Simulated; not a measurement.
# Al₂Cu: electron bands

Khatyrkite (Al₂Cu) (space group I4/mcm, No. 140); a = 6.067 Å and c = 4.877 Å. The bands below were taken from a PBEsol calculation by the program (a plane-wave cutoff of 420 eV and 10 × 10 × 10 k-points). Dots are the computed points. Zero is the Fermi level.

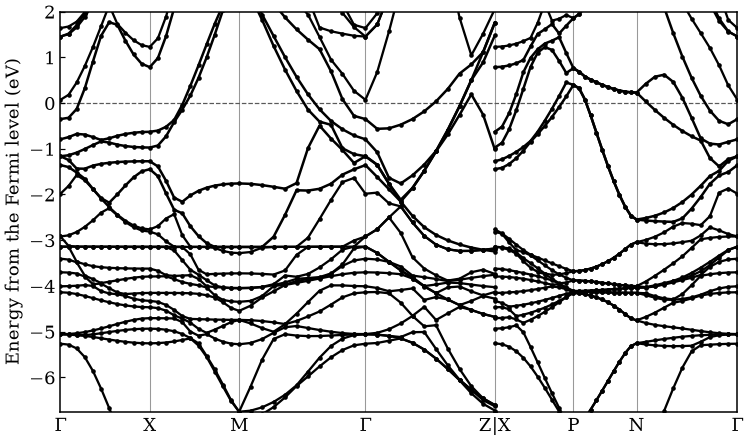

There is no gap: five bands pass through the Fermi level on the path. The lowest of them runs from −3.21 eV between Z and Γ (about 9 % of the way from Z) to 0.40 eV at P. Another, higher up, runs from −2.55 eV at N to 0.45 eV between P and X (about 9 % of the way from P).

Run time: 45 s on 2 threads of AMD EPYC 7R43 (Zen 3), shared host (SCF, bands and DOS, PBEsol, Al2Cu, 6 atoms, k-mesh 10×10×10, cutoff 420 eV, dense mesh 16×16×16).
